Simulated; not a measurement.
**Magnetic state of NiCl2 from several starts**

Does NiCl2 prefer parallel or opposed moments?

Main program and level: unnamed code; PBEsol with U = 6 eV on Ni d; plane-wave spin-polarised DFT, collinear, PAW, self-consistent single point; PAW set soft_1.

The database entry behind the starting cell differs from later determinations by our own check (an axis about 1.8 % long against later determinations), so it need not match the best structure at ambient conditions.

### 1. The structure

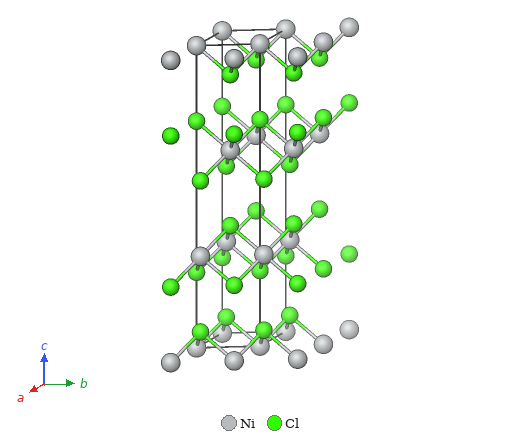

The cell as given, slightly off an axis (nickel light grey, chlorine green). 2×2×1 cells are drawn. This picture shows the conventional cell, with its axes. Bonds to atoms that aren't drawn are left out. Some periodic images of atoms are drawn too.

### 2. Order 1, typed as ferro +

The density is converged from the given moments; the state reached depends on that start.

All moments start parallel, the simplest order.

input.yaml reads:

```yaml
crystal:
  lattice:
    - [1.7715, 1.0227760019, 5.7783333333]
    - [-1.7715, 1.0227760019, 5.7783333333]
    - [0.0, -2.0455520037, 5.7783333333]
  atoms:
    - { symbol: Ni, position: [0.0, 0.0, 0.0], spin: 2.0 }
    - { symbol: Cl, position: [0.25, 0.25, 0.25] }
    - { symbol: Cl, position: [0.75, 0.75, 0.75] }
magnetization:
  spin_polarized: true
kpoints:
  mp_grid: { grid: [10, 10, 10] }
hamiltonian:
  xc: pbesol
  hubbard:
    sites: [{ species: Ni, l: d, u_eff: 6.0 }]
    projectors: ortho-atomic
  pseudopotentials: { kind: paw, paw: { folder: soft_1 }, xc_functional: pbe }
scf:
  occupations: { method: fermi_dirac, width: 0.05 }
checkpoint:
  write: ground.run
  compress: false
  write_wavefunctions: false
  write_every: 100000
```

Launch:

```
$ dft run input.yaml --threads 4 --pin off --max-ram 8192MiB --backend cpu --events-out ev --progress --plain --runs-dir out
```

Numbers of over 12 decimals in the logs are rounded to 6 here.

The log of the run:

```text
basis.fft_grid_basis auto: the FFT boxes are laid along the combinations [[1, 0, -1], [0, 1, -1], [0, 0, 1]] of the cell's own vectors, 3.543, 3.543 and 6.130 Å long. The dense box has 24×24×45 points. Along the cell's own vectors, as sized, it would have 45×45×45, 3.52 times as many. Of the 12 symmetry operations that the crystal satisfies within crystal.symmetry.tolerance (time reversal apart; of a slab, those that [...]
Engine: dft, aarch64-unknown-linux-gnu
Pseudopotentials: kind: paw
Pseudopotential: Ni, paw, valence charge 18, recommended cutoff 420 eV (normal), soft_1/Ni.paw
Pseudopotential: Cl, paw, valence charge 7, recommended cutoff 420 eV (normal), soft_1/Cl.paw
Functional definition: PBEsol
  exchange = pbesol_x
  correlation = pbesol_c
Crystal: 3 atoms, lattice volume = 62.817 Å³
Basis set: ecut = 420 eV, 1219 PW (Γ), FFT grids on a1−a3, a2−a3, a3
Bands: 21, of which v1, the nominal top of the filled ones, is band 16 counted from 1 (15 counted from 0)
Symmetry: 12 space group operations
Space group: R-3m (ITA 166), of the structure as read, at distance tolerance 4.0e-5 Å
Magnetic group: BNS 166.97 (UNI 1327), of the structure as read, at distance tolerance 4.0e-5 Å
k-points: 116 of 1000
Non-local potential: Ni, projectors of the file, l = 0: 3, l = 1: 2, l = 2: 3, l = 3: 1
Non-local potential: Cl, projectors of the file, l = 0: 2, l = 1: 2, l = 2: 1
PAW form: soft (Blöchl's): semilocal exchange-correlation on the pseudo side does not see the compensation charge
PAW frozen core: Ni, regenerated for the run's functional, and the local potential with it (the file was generated under x = pbe(κ = 0.804, μ = 0.219515), c = pbe(β = 0.066725))
PAW frozen core: Cl, regenerated for the run's functional, and the local potential with it (the file was generated under x = pbe(κ = 0.804, μ = 0.219515), c = pbe(β = 0.066725))
PAW one-centre angular grid: Ni, 590 points (default); XC on 64 Gauss nodes
PAW one-centre angular grid: Cl, 110 points (default); XC on 64 Gauss nodes
Initial density: superposition of atomic densities (chi_scale 0.1, normalization cell, long waves kept (reshape's long-wave potential 0.27 eV rms))
Starting moments: Σ|m| = 2 μB on 1 of 3 sites
Initial wavefunctions: pseudopotential atomic-orbital guess
Functional: x = pbesol(κ = 0.804, μ = 0.123457), c = pbesol(β = 0.046)
SCF iter   1: F=—  HF=-7937.218984 eV  |F-HF|=—  |Δ(HF+E_count)|=         —  Δρ=2.81e-1 (↑6.13e-2 ↓2.81e-1)  dr2=7.22e1  dr2_m=7.57e0  M=0.347 μB ∫|m|=0.363 μB  β_m=0.30  ethr=3.10e-3  ⟨swp⟩=6.5  Hψ=25096  notcnv=0
preconditioner: auto → Kerker (q_TF=auto, 2.438 Å⁻¹)  [metal: Δε(μ)=0.002 eV  Ē_g=12.894 eV  σ=0.050 eV  W_gap=0.01  n_scr=16 (ndim 8)  ℏωp=23.0 eV  f_vac=0.047  D(μ)=5.33/eV (n_scr^D=60)]
spin=Collinear: Kerker preconditioning applied to the charge; magnetization (m = ρ↑ − ρ↓) channel mixes plain (no charge-response kernel on spin).
SCF iter   2: F=—  HF=-7926.516550 eV  |F-HF|=—  |Δ(HF+E_count)|=    1.07e1  Δρ=5.70e-2 (↑3.03e-2 ↓5.70e-2)  dr2=7.47e0  dr2_m=5.85e-1  M=1.795 μB ∫|m|=1.807 μB  β_m=0.30  ethr=3.10e-3  ⟨swp⟩=4.0  Hψ=15606  notcnv=0
SCF iter   3: F=—  HF=-7925.604397 eV  |F-HF|=—  |Δ(HF+E_count)|=   9.12e-1  Δρ=3.48e-2 (↑2.17e-2 ↓3.48e-2)  dr2=1.87e0  dr2_m=1.27e-1  M=1.998 μB ∫|m|=2.019 μB  β_m=1.00  ethr=3.10e-3  ⟨swp⟩=3.2  Hψ=10328  notcnv=0
SCF iter   4: F=—  HF=-7925.728779 eV  |F-HF|=—  |Δ(HF+E_count)|=   1.24e-1  Δρ=1.26e-2 (↑1.26e-2 ↓1.11e-2)  dr2=4.61e-1  dr2_m=4.70e-2  M=2.000 μB ∫|m|=2.063 μB  β_m=1.00  ethr=3.10e-3  ⟨swp⟩=3.0  Hψ=12407  notcnv=0
SCF iter   5: F=—  HF=-7926.495178 eV  |F-HF|=—  |Δ(HF+E_count)|=   7.66e-1  Δρ=5.41e-2 (↑1.08e-2 ↓5.41e-2)  dr2=2.57e0  dr2_m=3.05e-1  M=2.000 μB ∫|m|=2.073 μB  β_m=1.00  ethr=1.44e-3  ⟨swp⟩=3.9  Hψ=11409  notcnv=0
SCF iter   6: F=—  HF=-7926.395210 eV  |F-HF|=—  |Δ(HF+E_count)|=   1.00e-1  Δρ=1.25e-2 (↑1.25e-2 ↓7.67e-3)  dr2=2.81e-1  dr2_m=3.56e-3  M=2.000 μB ∫|m|=2.045 μB  β_m=0.30  ethr=1.44e-3  ⟨swp⟩=3.2  Hψ=10630  notcnv=0  defer=89
SCF iter   7: F=—  HF=-7926.728983 eV  |F-HF|=—  |Δ(HF+E_count)|=   3.34e-1  Δρ=3.61e-2 (↑9.59e-3 ↓3.61e-2)  dr2=1.18e0  dr2_m=1.11e-1  M=2.000 μB ∫|m|=2.036 μB  β_m=0.30  ethr=8.77e-4  ⟨swp⟩=3.5  Hψ=10712  notcnv=0  defer=42
SCF iter   8: F=—  HF=-7926.673335 eV  |F-HF|=—  |Δ(HF+E_count)|=   5.56e-2  Δρ=6.26e-3 (↑6.04e-3 ↓6.26e-3)  dr2=5.82e-2  dr2_m=2.62e-4  M=2.000 μB ∫|m|=2.042 μB  β_m=1.00  ethr=8.77e-4  ⟨swp⟩=3.2  Hψ=8718  notcnv=0  defer=8
SCF iter   9: F=—  HF=-7926.741784 eV  |F-HF|=—  |Δ(HF+E_count)|=   6.84e-2  Δρ=4.80e-3 (↑3.71e-3 ↓4.80e-3)  dr2=4.61e-3  dr2_m=1.00e-2  M=2.000 μB ∫|m|=2.044 μB  β_m=1.00  ethr=1.82e-4  ⟨swp⟩=2.5  Hψ=6491  notcnv=0
SCF iter  10: F=—  HF=-7926.789889 eV  |F-HF|=—  |Δ(HF+E_count)|=   4.81e-2  Δρ=3.42e-3 (↑8.01e-4 ↓3.42e-3)  dr2=9.09e-3  dr2_m=1.80e-3  M=2.000 μB ∫|m|=2.041 μB  β_m=1.00  ethr=1.44e-5  ⟨swp⟩=2.1  Hψ=7753  notcnv=0
[...]
spin-set hold released at iteration 11 (site moments contracting): the magnetisation degrees of freedom join the quasi-Newton model from the next iteration; the mixer history was flushed
[...]
SCF iter  16: F=—  HF=-7926.879715 eV  |F-HF|=—  |Δ(HF+E_count)|=   4.69e-5  Δρ=5.46e-4 (↑8.11e-5 ↓5.46e-4)  dr2=1.89e-4  dr2_m=3.88e-5  M=2.000 μB ∫|m|=2.034 μB  β_m=0.93  ethr=2.01e-6  ⟨swp⟩=2.1  Hψ=7296  notcnv=0  defer=110
SCF iter  17: F=—  HF=-7926.879716 eV  |F-HF|=—  |Δ(HF+E_count)|=   6.02e-7  Δρ=6.30e-5 (↑5.33e-5 ↓6.30e-5)  dr2=1.81e-5  dr2_m=4.13e-7  M=2.000 μB ∫|m|=2.034 μB  β_m=0.97  ethr=5.91e-7  ⟨swp⟩=2.0  Hψ=6516  notcnv=0  defer=111
SCF iter  18: F=—  HF=-7926.879724 eV  |F-HF|=—  |Δ(HF+E_count)|=   8.05e-6  Δρ=2.53e-5 (↑1.81e-5 ↓2.53e-5)  dr2=2.47e-6  dr2_m=6.79e-8  M=2.000 μB ∫|m|=2.034 μB  β_m=0.93  ethr=5.67e-8  ⟨swp⟩=2.0  Hψ=6129  notcnv=0  defer=111
SCF iter  19: F=—  HF=-7926.879725 eV  |F-HF|=—  |Δ(HF+E_count)|=   1.51e-6  Δρ=1.23e-5 (↑8.47e-6 ↓1.23e-5)  dr2=2.01e-7  dr2_m=9.43e-9  M=2.000 μB ∫|m|=2.034 μB  β_m=0.96  ethr=7.73e-9  ⟨swp⟩=2.4  Hψ=7217  notcnv=0  defer=111
SCF iter  20: F=-7926.879726 eV  HF=-7926.879726 eV  |F-HF|=1.17e-8  |Δ(HF+E_count)|=   2.35e-7  Δρ=3.04e-6 (↑1.21e-6 ↓3.04e-6)  dr2=5.84e-9  dr2_m=1.12e-9  M=2.000 μB ∫|m|=2.034 μB  ethr=3.13e-10  ⟨swp⟩=3.0  Hψ=10651  notcnv=0
SCF 1 converged in 20 iterations: F = -7926.879726 eV  dr2 = 5.84e-9
  greatest PAW one-centre occupation: 1.001 electrons in one spin orbital (limit 2), on the Ni atom at site 0 (counted from 0), in its partial waves of l = 1
Symmetry: 4 space group operations
k-points: 282 of 1000
Initial density: read from a saved state, or passed on in memory by an earlier SCF of this step, an earlier step, the calling program or the single point that the run made first
Starting moments: Σ|m| = 2 μB on 1 of 3 sites; this step starts from the density that it was given
Initial wavefunctions: those read from a saved state, or passed on in memory by an earlier step or the calling program
iter 1 solved again at ethr=1.86e-11 eV; its pass at ethr=3.13e-6 eV (dr2=5.94e-9 eV) is discarded
SCF iter   1: F=—  HF=-7926.879726 eV  |F-HF|=—  |Δ(HF+E_count)|=         —  Δρ=3.05e-6 (↑1.19e-6 ↓3.05e-6)  dr2=6.03e-9  dr2_m=1.12e-9  M=2.000 μB ∫|m|=2.034 μB  ethr=1.86e-11  ⟨swp⟩=1.0  Hψ=72499  notcnv=0
preconditioner: auto → none  [insulator: Δε(μ)=2.519 eV  Ē_g=11.870 eV  σ=0.050 eV  W_gap=1.00  n_scr=16 (ndim 8)  ℏωp=23.0 eV  f_vac=0.069  D(μ)=0.00/eV (n_scr^D=0)  ε∞_Penn≈4.7]
SCF iter   2: F=—  HF=-7926.874370 eV  |F-HF|=—  |Δ(HF+E_count)|=   5.36e-3  Δρ=2.32e-3 (↑8.82e-4 ↓2.32e-3)  dr2=6.11e-3  dr2_m=3.18e-4  M=2.000 μB ∫|m|=2.033 μB  ethr=3.13e-6  ⟨swp⟩=1.0  Hψ=64792  notcnv=0
SCF iter   3: F=—  HF=-7926.879670 eV  |F-HF|=—  |Δ(HF+E_count)|=   5.30e-3  Δρ=1.93e-4 (↑1.93e-4 ↓1.48e-4)  dr2=2.29e-5  dr2_m=5.71e-6  M=2.000 μB ∫|m|=2.034 μB  ethr=3.13e-6  ⟨swp⟩=1.0  Hψ=32720  notcnv=0
SCF iter   4: F=—  HF=-7926.879725 eV  |F-HF|=—  |Δ(HF+E_count)|=   5.54e-5  Δρ=1.09e-5 (↑3.63e-6 ↓1.09e-5)  dr2=6.93e-8  dr2_m=1.34e-8  M=2.000 μB ∫|m|=2.034 μB  ethr=3.13e-10  ⟨swp⟩=2.0  Hψ=34970  notcnv=0
an SCF along what the orbitals of the run's state read of its open shells (or to have them read: on a GPU, or by another smearing), with 8 of the crystal's symmetry operations given up (282 k-points in place of 116), reached no lower state that the run goes on to. This is no proof of a minimum
SCF converged after 20 iterations
Magnetization: 2.0000 μB (17.0000 up, 15.0000 down)
Absolute magnetization: 2.0301 μB (∫|ρ↑−ρ↓|, with the PAW one-centre terms)
Spin contamination: 0.0021 ħ² per cell (⟨S²⟩ above its minimum at these occupations)
Per-site moments (μB) at R_I (Å): [(1.693758, 1.032990), (0.123562, 1.032990), (0.123562, 1.032990)]
Free energy (F): -7926.879726 eV
Harris-Foulkes:  -7926.879726 eV  (|F-HF|=1.17e-8)
Internal energy: -7926.879726 eV  (E = F + TS)
E sigma→0 (E₀):  -7926.879726 eV
Fermi energy:    5.199927 eV
--- Per-component energies (eV) ---
  E_band       = -573.751961
  E_kinetic    = 630.903460
  E_local      = -5378.535718  (includes V_loc(G=0)·N_el)
  E_nonlocal   = -47.502053
  E_hartree    = 2607.550940
  E_xc         = -319.839239
  E_vxc        = -370.652909  (∫ρ·V_xc dr)
  E_hubbard    = 0.919510  (on-site DFT+U / exact-exchange correction)
  E_vhub       = -23.168197  (the Hubbard potential's part of the band-sum identity)
  E_paw        = -2904.320199  (= ΣΔE_a)
  E_vpaw       = -599.898407  (= ΣTr[D̂ρ^β])
  E_aug_tail   = 0.000989  (compensation charges beyond the density's cutoff)
  E_ewald      = -2516.411570
  E_core_change = 0.354154  (= ΣΔE_core)
  E_smearing   = -0.000000  (= −TS)
  E_closure    = 0.000000  (closes the sum)
  Σ components = -7926.879726   (vs F -7926.879726, Δ=0.00e0)
Occupation matrices written to <dir>
```

The job ended after 46 s (4 threads of Arm Neoverse V1, shared host; peak memory 1.8 GiB; 2.8 min of CPU time).

In the SCF lines HF is the Harris–Foulkes energy and dr2 the Hartree energy of the density residual, in eV; the loop may stop once dr2 is under the threshold and the program's other checks hold. Hψ counts applications of the Hamiltonian.

Site moment by atom:

| atom | site moment (μB) |
| --- | --- |
| Ni1 | 1.69 |
| Cl2 | 0.12 |
| Cl3 | 0.12 |

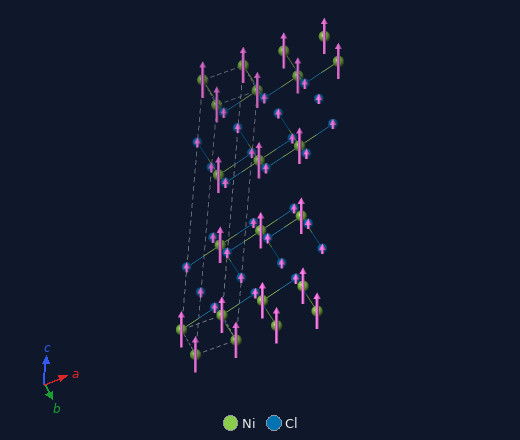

Site moment as arrows, the longest 1.69 μB. Up and down stand for the sign. Arrows give size and sign along the axis of quantisation, drawn up and down the page. Each arrow also spans its atom, so small moments look longer than they are. Bonds to atoms that aren't drawn are left out. 3×1×1 conventional cells are drawn. Some periodic images of atoms are drawn too.

The run ends ferromagnetic, with moments up to 1.69 μB.

### 3. Run 2 (antiferro q=(0,1/2,1/2) +−)

Wavevectors q are in fractions of the reciprocal vectors of the first cell as typed.

Now an order with opposed moments, at the same cutoff and smearing.

The shells start from the occupation matrices of the lowest run so far, in the hope that the orders share one orbital state.

This order needs a doubled cell of 6 atoms.

input.yaml reads:

```yaml
crystal:
  lattice:
    - [1.7715, 1.0227760019, 5.7783333333]
    - [-3.543, 2.0455520038, 11.5566666666]
    - [-1.7715, -1.0227760018, 11.5566666666]
  atoms:
    - { symbol: Ni, position: [0.0, 0.0, 0.0], spin: 2.0 }
    - { symbol: Ni, position: [0.0, 0.5, 0.0], spin: -2.0 }
    - { symbol: Cl, position: [0.25, 0.0, 0.25] }
    - { symbol: Cl, position: [0.25, 0.5, 0.25] }
    - { symbol: Cl, position: [0.75, 0.0, 0.75] }
    - { symbol: Cl, position: [0.75, 0.5, 0.75] }
magnetization:
  spin_polarized: true
kpoints:
  mp_grid: { grid: [10, 5, 10] }
hamiltonian:
  xc: pbesol
  hubbard:
    occupation_matrices:
      a0_more:
        matrix:
          - [0.998, 0.0, 0.0, 0.0, 0.0]
          - [0.0, 0.998, 0.0, 0.0, 0.0]
          - [0.0, 0.0, 0.998, 0.0, 0.0]
          - [0.0, 0.0, 0.0, 0.998, 0.0]
          - [0.0, 0.0, 0.0, 0.0, 0.998]
      a0_less:
        matrix:
          - [0.997, 0.0, 0.0, 0.0, 0.0]
          - [0.0, 0.4441, 0.0, 0.0, 0.3849]
          - [0.0, 0.0, 0.4441, 0.3849, 0.0]
          - [0.0, 0.0, 0.3849, 0.7288, 0.0]
          - [0.0, 0.3849, 0.0, 0.0, 0.7288]
    sites:
      - { site: 0, l: d, u_eff: 6.0, starting_ns: [{ spin: up, occupation_matrix: a0_more }, { spin: down, occupation_matrix: a0_less }] }
      - { site: 1, l: d, u_eff: 6.0, starting_ns: [{ spin: up, occupation_matrix: a0_less }, { spin: down, occupation_matrix: a0_more }] }
    projectors: ortho-atomic
  pseudopotentials: { kind: paw, paw: { folder: soft_1 }, xc_functional: pbe }
scf:
  occupations: { method: fermi_dirac, width: 0.05 }
  lower_state_search: "off"
checkpoint:
  write: ground.run
  compress: false
  write_wavefunctions: false
  write_every: 100000
```

The log of the run:

```text
[...]
Crystal: 6 atoms, lattice volume = 125.634 Å³
Basis set: ecut = 420 eV, 2461 PW (Γ)
Bands: 41, of which v1, the nominal top of the filled ones, is band 32 counted from 1 (31 counted from 0)
Symmetry: 4 space group operations
[...]
k-points: 156 of 500
[...]
Starting moments: Σ|m| = 4 μB on 2 of 6 sites
Starting magnetic order: antiferromagnet; a translation exchanges its spin sublattices: spin-degenerate at every k-point
[...]
SCF iter   1: F=—  HF=-15871.277139 eV  |F-HF|=—  |Δ(HF+E_count)|=         —  Δρ=1.98e-1 (↑1.98e-1 ↓1.98e-1)  dr2=1.39e2  dr2_m=1.41e1  M=0.000 μB ∫|m|=0.763 μB  β_m=0.30  ethr=3.10e-3  ⟨swp⟩=7.2  Hψ=27056  notcnv=0  defer=52
[...]
SCF iter   2: F=—  HF=-15854.886309 eV  |F-HF|=—  |Δ(HF+E_count)|=    1.64e1  Δρ=5.55e-2 (↑5.55e-2 ↓5.55e-2)  dr2=4.83e0  dr2_m=1.05e0  M=0.000 μB ∫|m|=3.723 μB  β_m=1.00  ethr=3.10e-3  ⟨swp⟩=4.0  Hψ=18455  notcnv=0  defer=394
[...]
spin=Collinear: Resta preconditioning applied to the charge; magnetization (m = ρ↑ − ρ↓) channel mixes plain (no charge-response kernel on spin).
SCF iter   3: F=—  HF=-15853.269393 eV  |F-HF|=—  |Δ(HF+E_count)|=    1.62e0  Δρ=2.10e-2 (↑2.10e-2 ↓2.10e-2)  dr2=1.89e0  dr2_m=4.41e-3  M=0.000 μB ∫|m|=3.736 μB  β_m=0.30  ethr=3.10e-3  ⟨swp⟩=3.1  Hψ=14212  notcnv=0  defer=392
[...]
SCF iter  16: F=-15853.745609 eV  HF=-15853.745609 eV  |F-HF|=7.65e-8  |Δ(HF+E_count)|=   3.11e-8  Δρ=4.56e-6 (↑4.56e-6 ↓4.56e-6)  dr2=8.32e-8  dr2_m=3.07e-9  M=0.000 μB ∫|m|=3.855 μB  ethr=1.91e-11  ⟨swp⟩=1.0  Hψ=18261  notcnv=0
SCF 1 converged in 16 iterations: F = -15853.745609 eV  dr2 = 8.32e-8
[...]
SCF converged after 16 iterations
an eigenvalue changed by more than its tolerance at an iteration that met the thresholds in force, so the SCF went on 2 times, its first undamped step at iteration 15: the last check found none over its tolerance
Magnetization: 0.0000 μB (32.0000 up, 32.0000 down)
Absolute magnetization: 3.8487 μB (∫|ρ↑−ρ↓|, with the PAW one-centre terms)
[...]
Per-site moments (μB) at R_I (Å): [(1.699899, 1.032990), (-1.699899, 1.032990), (-0.042013, 1.032990), (0.042013, 1.032990), (-0.042013, 1.032990), (0.042013, 1.032990)]
Free energy (F): -15853.745609 eV
[...]
Internal energy: -15853.745609 eV  (E = F + TS)
E sigma→0 (E₀):  -15853.745609 eV
Fermi energy:    5.186590 eV
[...]
--- Specified on-site occupations, and those of the state reported ---
  electrons in the specified blocks: 16.6656 specified, 16.6619 found
  site 0 (l=d) ↓: largest change of an orbital's occupation 0.0034; electrons 3.3428 specified, 3.3382 found; spectral distance 0.0038
  site 1 (l=d) ↑: largest change of an orbital's occupation 0.0034; electrons 3.3428 specified, 3.3382 found; spectral distance 0.0038
[...]
Occupation matrices written to <dir>
```

Run time: 25 s. Hardware: 4 threads; peak memory 1.5 GiB.

Site moment by atom:

| atom | site moment (μB) |
| --- | --- |
| Ni1 | 1.70 |
| Ni2 | -1.70 |
| Cl3 | -0.04 |
| Cl4 | 0.04 |
| Cl5 | -0.04 |
| Cl6 | 0.04 |

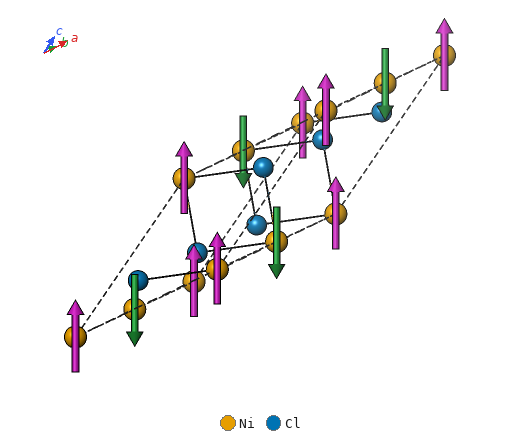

Site moment as arrows, the longest 1.70 μB. Up and down stand for the sign. Arrows give size and sign along the axis of quantisation, drawn up and down the page. The two directions have two colours. Bonds to atoms that aren't drawn are left out. Some periodic images of atoms are drawn too.

The run ends antiferromagnetic, with moments up to 1.70 μB, 2.31 meV an atom above the first run in free energy.

### 4. Start 3: antiferro q=(0,0,1/2) +−

A self-consistent run from these starting moments shows which magnetic state they lead to.

To compare like with like, the orbital state of the lowest run so far is carried over.

This order needs a doubled cell of 6 atoms.

This run holds the same structure in another cell (b 12.259 → 6.130 Å, c 11.736 → 12.259 Å, α 16.8 → 33.6°, β 29.5 → 33.6°).

input.yaml, the sections that differ from step 3:

```yaml
crystal:
  lattice:
    - [1.7715, 1.0227760019, 5.7783333333]
    - [-1.7715, 1.0227760019, 5.7783333333]
    - [0.0, -4.0911040074, 11.5566666666]
  atoms:
    - { symbol: Ni, position: [0.0, 0.0, 0.0], spin: 2.0 }
    - { symbol: Ni, position: [0.0, 0.0, 0.5], spin: -2.0 }
    - { symbol: Cl, position: [0.25, 0.25, 0.125] }
    - { symbol: Cl, position: [0.25, 0.25, 0.625] }
    - { symbol: Cl, position: [0.75, 0.75, 0.375] }
    - { symbol: Cl, position: [0.75, 0.75, 0.875] }
kpoints:
  mp_grid: { grid: [10, 10, 5] }
# magnetization, hamiltonian, scf, checkpoint: as in step 3
```

The log of the run:

```text
[...]
Crystal: 6 atoms, lattice volume = 125.634 Å³
Basis set: ecut = 420 eV, 2451 PW (Γ)
Bands: 41, of which v1, the nominal top of the filled ones, is band 32 counted from 1 (31 counted from 0)
Symmetry: 4 space group operations
[...]
k-points: 141 of 500
[...]
Starting moments: Σ|m| = 4 μB on 2 of 6 sites
[...]
Free energy (F): -15853.748834 eV
[...]
Internal energy: -15853.748834 eV  (E = F + TS)
E sigma→0 (E₀):  -15853.748834 eV
Fermi energy:    5.207122 eV
[...]
--- Specified on-site occupations, and those of the state reported ---
  electrons in the specified blocks: 16.6656 specified, 16.6642 found
[...]
Occupation matrices written to <dir>
[key lines of the parts left out:]
SCF converged after 14 iterations
Magnetization: 0.0000 μB (32.0000 up, 32.0000 down)
```

The job ended after 15 s (4 threads; peak memory 1.3 GiB).

Site moment by atom:

| atom | site moment (μB) |
| --- | --- |
| Ni1 | 1.70 |
| Ni2 | -1.70 |
| Cl3 | 0.04 |
| Cl4 | -0.04 |
| Cl5 | -0.04 |
| Cl6 | 0.04 |

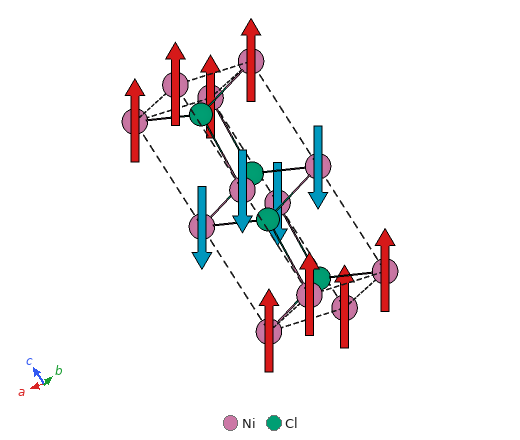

Site moment as arrows, the longest 1.70 μB. Up and down stand for the sign. Arrows give size and sign along the axis of quantisation, drawn up and down the page. The two directions have two colours. Bonds to atoms that aren't drawn are left out. Some periodic images of atoms are drawn too.

The run ends antiferromagnetic, with moments up to 1.70 μB, 1.77 meV an atom above the first run in free energy.

[end of part 1 of 2]

[Logs and program files are shortened in this print: banners, set-up blocks, solver, clock and traceback lines can be left out without a mark of their own.]

[Logs are printed without paths, hosts, clocks, repeated set-up lines and the standing remarks that a program may print on its own settings, such as how far it seeks lower states.]

[Hosts, paths, dates, database ids (printed as entryN), source tags and the programs' standing remarks are cut or masked in the printed files.]

[Where a cell is said to come from a database of computed structures, the database is the Materials Project.]
